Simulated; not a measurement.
# λ, α²F and ρ(T) of ScGa3 (Pm-3m), part 2 of 3

Wanted: the electron–phonon coupling λ, α²F(ω) and the phonon-limited resistivity of ScGa3 (Pm-3m), on meshes from cheap to dear.

DFT PBEsol, scalar-relativistic, plane waves, PAW.

So far. Step 2 (Relaxation): The largest force is now zero by symmetry and the largest stress component 7.7e-4 GPa, small enough for phonons. The relaxed cell has a = 4.052 Å (conventional setting).

### 3. Electron–phonon run: q 3×3×3, k 9×9×9, scattering 12×12×12

Phonons, couplings and the Boltzmann equation in one run.

Input file input.yaml:

```yaml
crystal:
  lattice:
    - [4.0522007287, 0.0, 0.0]
    - [0.0, 4.0522007287, 0.0]
    - [0.0, 0.0, 4.0522007287]
  atoms:
    - { symbol: Sc, position: [0.0, 0.0, 0.0] }
    - { symbol: Ga, position: [0.0, 0.5, 0.5] }
    - { symbol: Ga, position: [0.5, 0.0, 0.5] }
    - { symbol: Ga, position: [0.5, 0.5, 0.0] }
kpoints:
  mp_grid: { grid: [9, 9, 9] }
hamiltonian:
  xc: pbesol
scf:
  occupations: { method: methfessel_paxton, width: 0.2 }
output:
  eigenvalues: true
phonons:
  method: dfpt
  qmesh: [3, 3, 3]
  temperatures: { t_max: 1000, t_step: 50 }
  qpath:
    path:
      - [[0.0, 0.0, 0.0], [0.0, 0.5, 0.0], [0.5, 0.5, 0.0], [0.0, 0.0, 0.0], [0.5, 0.5, 0.5], [0.0, 0.5, 0.0]]
      - [[0.5, 0.5, 0.5], [0.5, 0.5, 0.0]]
    npoints: 6
  electrical_resistivity:
    mesh: [12, 12, 12]
    temperatures: [20.0, 50.0, 80.0, 100.0, 150.0, 200.0, 273.0, 300.0, 400.0, 500.0, 600.0, 800.0]
  superconductivity: { mesh: [12, 12, 12] }
```

On the command line:

```console
dft run input.yaml --threads 16 --pin off --max-ram 122880MiB --backend cuda --events-out ev --progress --plain --runs-dir out
```

Numbers of over 12 decimals in the logs are rounded to 6 here.

The program printed:

```text
[...]
Crystal: 4 atoms, lattice volume = 66.538 Å³
Basis set: ecut = 420 eV, 1309 PW (Γ), exchange–correlation on 60×60×60 points (8 copies of the dense FFT grid, shifted against one another)
Bands: 30, of which v1, the nominal top of the filled ones, is band 25 counted from 1 (24 counted from 0)
Symmetry: 48 space group operations
k-points: 35 of 729
[...]
SCF iter   1: F=—  HF=-13343.193693 eV  |F-HF|=—  |Δ(HF+E_count)|=         —  Δρ=3.61e-3  dr2=1.17e-2  ethr=1.77e-3  ⟨swp⟩=5.0  Hψ=3716  notcnv=0
[...]
SCF iter   2: F=—  HF=-13343.191328 eV  |F-HF|=—  |Δ(HF+E_count)|=   2.36e-3  S|Δr|=    0.00e0  Δρ=1.92e-3  dr2=5.12e-3  ethr=2.35e-5  ⟨swp⟩=2.5  Hψ=2129  notcnv=0
[...]
SCF iter  10: F=-13343.189643 eV  HF=-13343.189643 eV  |F-HF|=1.82e-12  |Δ(HF+E_count)|=  1.82e-12  S|Δr|=    0.00e0  Δρ=6.48e-8  dr2=2.62e-12  ethr=1.00e-12  ⟨swp⟩=4.6  Hψ=3907  notcnv=0
SCF 1 converged in 10 iterations: F = -13343.189643 eV  dr2 = 2.62e-12
[...]
SCF iter   1: F=—  HF=-13343.189643 eV  |F-HF|=—  |Δ(HF+E_count)|=         —  Δρ=7.03e-8  dr2=4.70e-12  ethr=2.05e-9  ⟨swp⟩=3.0  Hψ=6967  notcnv=0
eigensolver tolerance schedule: the retry pair's looser diagonalisation over-reported the residual by 218318.11 of it (diagonalisation noise at 0.17 of the residual, at the tolerance the schedule requests for it); recorded, not acted on — ethr = c·dr2/N_el stays at c = 1.0e-1
[...]
SCF iter   2: F=-13343.189643 eV  HF=-13343.189643 eV  |F-HF|=0.00e0  |Δ(HF+E_count)|=   1.70e-9  S|Δr|=    0.00e0  Δρ=4.87e-8  dr2=1.32e-12  ethr=1.00e-12  ⟨swp⟩=4.8  Hψ=4110  notcnv=0
SCF 2 converged in 2 iterations: F = -13343.189643 eV  dr2 = 1.32e-12
phonons: the bands overlap, so this run is a metal and interpolates without the dipole-dipole term. If the crystal is really an insulator or semiconductor, its LO-TO splitting is missing
[...]
NSCF: frozen V_eff on 35 k-points, pencils in batches of 32, up to order 120
[...]
NSCF: frozen V_eff on 35 k-points
[...]
SCF 3 converged in 10 iterations: F = -13343.189643 eV  dr2 = 2.61e-12
[...]
SCF converged after 10 iterations
[...]
Hall coefficient in a weak field at 50 K (a third of the trace): -2.721e-10 m³/C (as a tensor it moves by 13.5 % between the two finest meshes); by each state's relaxation time: -2.713e-10 m³/C; by a constant relaxation time: -2.788e-10 m³/C
  mean free path at 80 K (of a tensor a third of its trace): 70.5 nm by what each carries, 60.4 by the Fermi surface alone
[...]
the resistivity times a path that all electrons share, by the Fermi surface of the deck's mesh alone (a third of the trace): 9.609e-16 Ω·m²
  not converged in the mesh (λ; λ_tr; the resistivity at 20 K by 21.85 %; the resistivity at 50 K by 31.46 %; the resistivity at 80 K by 32.20 %; the resistivity at 100 K by 32.45 %; the resistivity at 150 K by 32.56 %; the resistivity at 200 K by 32.22 %; the resistivity at 273 K by 31.23 %; the resistivity at 300 K by 30.76 %; the resistivity at 400 K by 28.69 %; the resistivity at 500 K by 26.38 %; the resistivity [...]
  vibrations of 27 cells: unjudged by the run; compare a larger repeat
  the changes of the potential over all sites missed a rigid shift's by 0.00 % (the site terms' by 0.01 %)
  at the force constants' own smearing the fine mesh and the k-points of their solves give squared frequencies that differ by 4.4 % of the larger at the most, at (0.3333, 0.3333, 0.3333)
--- Superconductivity: potentials and phonons of a 3×3×3 supercell ---
           mesh         λ    ħω_log (meV)  μ* declared at (meV)
       12×12×12    0.4466          16.931               20.168
          6×6×6    0.5170          16.990               20.062
          3×3×3    0.5139          17.707               20.273
  λ by the species' shares of the modes' patterns: Sc 0.1226, Ga 0.3240
  with the Fermi level up to 32.6 meV (the hardest mode) off, states and modes as they are: density of states 0.7817 to 0.7952 /eV of one spin and cell, λ 0.4441 to 0.4486
  transition temperature on the deck's mesh (K), isotropic and anisotropic, restricted to the Fermi surface (FSR) and over the full bandwidth (FBW), and the last with the density of states resolved in a narrower window:
        μ*   McMillan   Allen–Dynes      iso. FSR      iso. FBW    aniso. FSR    aniso. FBW  narrow window
      0.08      2.075         2.118         1.921         1.921         1.935         1.935          1.935
      0.10      1.463         1.490         1.311         1.310         1.324         1.323          1.324
      0.12      0.970         0.987         0.843         0.843         0.854         0.854          0.854
      0.13      0.768         0.781         0.658         0.658         0.669         0.669          0.669
      0.14      0.595         0.604         0.503         0.504         0.513         0.513          0.513
      0.16      0.329         0.334         0.274         0.274         0.281         0.282          0.281
      0.20      0.063         0.063    none_found    none_found    none_found    none_found     none_found
  none_found: no transition down to 0.1 K
  isotope coefficients −∂ln Tc/∂ln M under μ* = 0.13, the force constants as they are, of the isotropic transitions restricted to the Fermi surface and over the full bandwidth: Sc 0.019 and 0.019, Ga 0.264 and 0.264
  gaps at the Fermi level over the full bandwidth under μ* = 0.1, 0.331 K: 0.164 to 0.228 meV
[...]
not converged in the mesh (λ, the transition temperature): between neighbouring meshes, the two finest first, λ moves by 15.78 % and 0.61 % and the anisotropic transition temperature over the full bandwidth at μ* = 0.13 by 122.88 % and 7.20 %; converged means that the two finest part by at most 2.00 % and 5.00 %
  vibrations of 27 cells: unjudged by the run; compare a larger repeat
[...]
```

Run time: 28 s. Hardware: 1 × NVIDIA GB200 with 16 threads of Arm Neoverse V2, shared host; peak memory 5.9 GiB; 2.8 min of CPU time.

In the SCF lines HF is the Harris–Foulkes energy and dr2 the Hartree energy of the density residual, in eV; the loop may stop once dr2 is under the threshold and the program's other checks hold. Hψ counts applications of the Hamiltonian.

Numbers from this step:

```
zero-point energy                                                              : 0.1137 eV/cell
share of imaginary modes in the plain interpolation between solved wavevectors : 0
highest frequency, solved or plainly interpolated                              : 257.9 cm⁻¹
Debye temperature (second moment)                                              : 302 K
resistivity at 300 K                                                           : 10.78 μΩ cm
coupling constant λ                                                            : 0.4466
density of states at the Fermi level                                           : 0.7888 states/eV a spin and cell
log mean phonon energy ħω_log                                                  : 16.93 meV
transport coupling constant λ_tr                                               : 0.4486, 0.4486, 0.4486 (xx, yy, zz)
Drude plasma energy                                                            : 6.913, 6.913, 6.913 eV (xx, yy, zz)
resistivity times mean free path                                               : 9.609, 9.609, 9.609 × 10⁻¹⁶ Ω m² (xx, yy, zz)
second-moment phonon energy ħω₂                                                : 20.17 meV
```

The Eliashberg function α²F has structure finer than the step of the table below, so its rows give means over 2.5 meV, whole bins alone (the curve runs from 0.127 to 32.5 meV). Peaks (meV: height): α²F 10.06: 0.128, 14.38: 0.468, 15.15: 0.471, 18.46: 0.388, 19.99: 0.254, 27.62: 0.460, 29.92: 0.628; α²F tr 10.06: 0.141, 14.38: 0.620, 15.15: 0.553, 18.71: 0.393, 19.99: 0.277, 27.62: 0.432, 29.92: 0.575.

Table of Eliashberg function α²F by phonon energy; means over each step:

| phonon energy (meV) | α²F | α²F tr |
| --- | --- | --- |
| 2.5 | 0.00192 | 0.00150 |
| 5.0 | 0.0130 | 0.0105 |
| 7.5 | 0.0352 | 0.0342 |
| 10.0 | 0.0830 | 0.0877 |
| 12.5 | 0.0460 | 0.0422 |
| 15.0 | 0.262 | 0.307 |
| 17.5 | 0.302 | 0.294 |
| 20.0 | 0.204 | 0.219 |
| 22.5 | 0.00577 | 0.00474 |
| 25.0 | 0.00135 | 9.7e-4 |
| 27.5 | 0.216 | 0.198 |
| 30.0 | 0.458 | 0.414 |

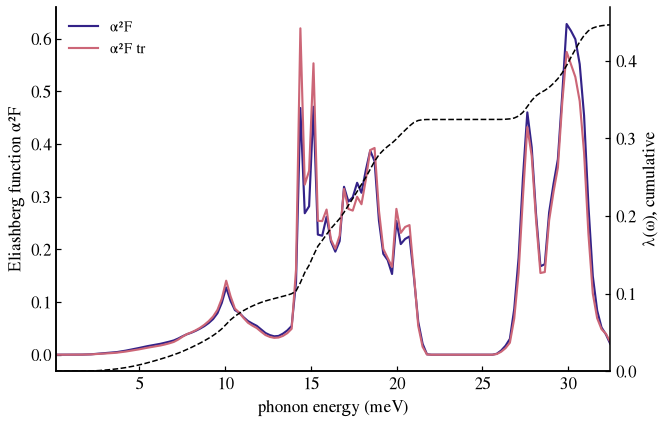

Eliashberg function α²F against phonon energy. The dashed line is the running λ.

Resistivity, by row:

```
T (K)  ρ_xx (μΩ cm)     ρ_yy     ρ_zz  ρ by Ziman's lowest order, mean  ρ by relaxation times, mean  within 2 % of the coarser mesh
   20       0.02078  0.02078  0.02078                          0.03398                       0.0235                              no
   50         0.507    0.507    0.507                           0.6291                       0.5125                              no
   80         1.592    1.592    1.592                            1.758                        1.587                              no
  100         2.446    2.446    2.446                            2.601                        2.438                              no
  150         4.627    4.627    4.627                            4.733                        4.625                              no
  200         6.735    6.735    6.735                            6.811                        6.743                              no
  273         9.703    9.703    9.703                            9.763                        9.724                              no
  300         10.78    10.78    10.78                            10.84                        10.81                              no
  400         14.73    14.73    14.73                            14.79                        14.77                              no
  500         18.63    18.63    18.63                            18.71                        18.69                              no
  600         22.52    22.52    22.52                            22.61                        22.58                              no
  800         30.21    30.21    30.21                            30.35                        30.29                              no
```

By its own test the run is not converged in the mesh. λ = 0.447 and 10.8 μΩ cm at 300 K. The run's own test puts 31 % between its two finest meshes on the component of the resistivity at 300 K that moves most, so it is not converged. By the run's own test λ moves by 16 % between its two finest scattering meshes.

(Part 2 of 3 ends here.)

[Logs are printed without paths, hosts, clocks, repeated set-up lines and the standing remarks that a program may print on its own settings, such as how far it seeks lower states.]

[Hosts, paths, dates, database ids (printed as entryN), source tags and the programs' standing remarks are cut or masked in the printed files.]
